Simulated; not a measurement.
Input of the run:

```
crystal:
  lattice:
    - [5.7051046254, 0.0, 0.0]
    - [0.0, 5.7051046254, 0.0]
    - [0.0, 0.0, 5.7051046254]
  atoms:
    - { symbol: "Y", position: [0.5, 0.5, 0.5] }
    - { symbol: Mg, position: [0.5, 0.0, 0.5] }
    - { symbol: Mg, position: [0.5, 0.5, 0.0] }
    - { symbol: Mg, position: [0.0, 0.5, 0.5] }
    - { symbol: As, position: [0.0, 0.5, 0.0] }
    - { symbol: As, position: [0.0, 0.0, 0.5] }
    - { symbol: As, position: [0.5, 0.0, 0.0] }
basis:
  ecutwfc: 420
kpoints:
  mp_grid: { grid: [8, 8, 8] }
  band_path:
    path:
      - [[0.0, 0.0, 0.0], [0.0, 0.5, 0.0], [0.5, 0.5, 0.0], [0.0, 0.0, 0.0], [0.5, 0.5, 0.5], [0.0, 0.5, 0.0]]
      - [[0.5, 0.5, 0.5], [0.5, 0.5, 0.0]]
    npoints: 14
hamiltonian:
  xc: pbe
scf:
  occupations: { method: gaussian, width: 0.1 }
  n_extra_bands: 17
output:
  forces: true
  stress: true
  eigenvalues: true
  populations: true
  dos: { projected: true, de: 0.02, nscf_kmesh: { grid: [10, 10, 10] } }
  bader: true
  write_density: true
  write_potential: true
  elf: true
  volumetric_format: npy
```

Command:
```bash
dft run input.yaml --threads 1 --pin off --max-ram 2048MiB --backend cpu --events-out ev --progress --plain --runs-dir out
```

Predict the main features of the band structure and density of states. The path is Γ–X–M–Γ–R–X|R–M.

A metal: bands cross the Fermi level along this path. The last band that the electron count would fill rises to 0.20 eV above the Fermi level between R and X, leaving holes there, and the next band dips to 0.20 eV below it between Γ and R, holding electrons: an overlap of 0.40 eV. Bands cross the Fermi level on every line of the path. At M the nearest levels lie 0.72 eV below and 0.63 eV above the Fermi level.

The structure is an invented one, so it need not be a known or stable phase.

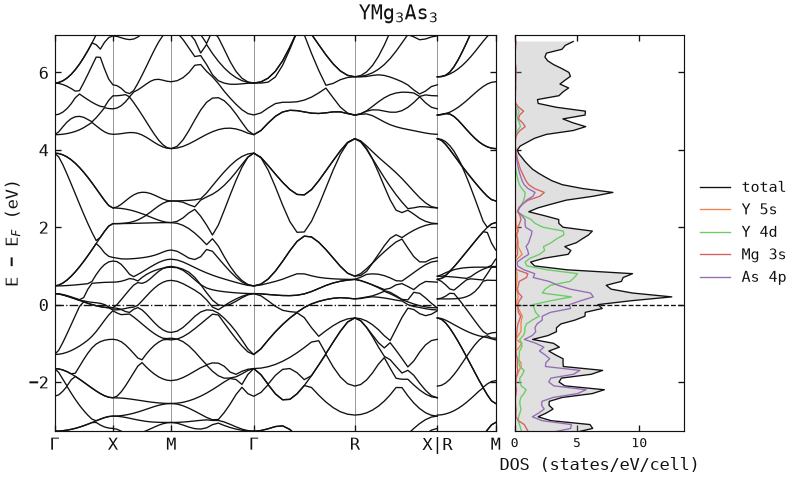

Band structure and density of states. Energies are counted from the Fermi level. The partial curves are projected on Löwdin-orthogonalised atomic shells; they sum to less than the total at higher energies, where shells without a projector contribute.

Time and hardware: the PBE single point behind this (7 atoms in its input) took 1.8 min (wall time) on one thread of Arm Neoverse V2, with a peak memory of 0.79 GiB. The host was shared with other jobs. The program was a development build.
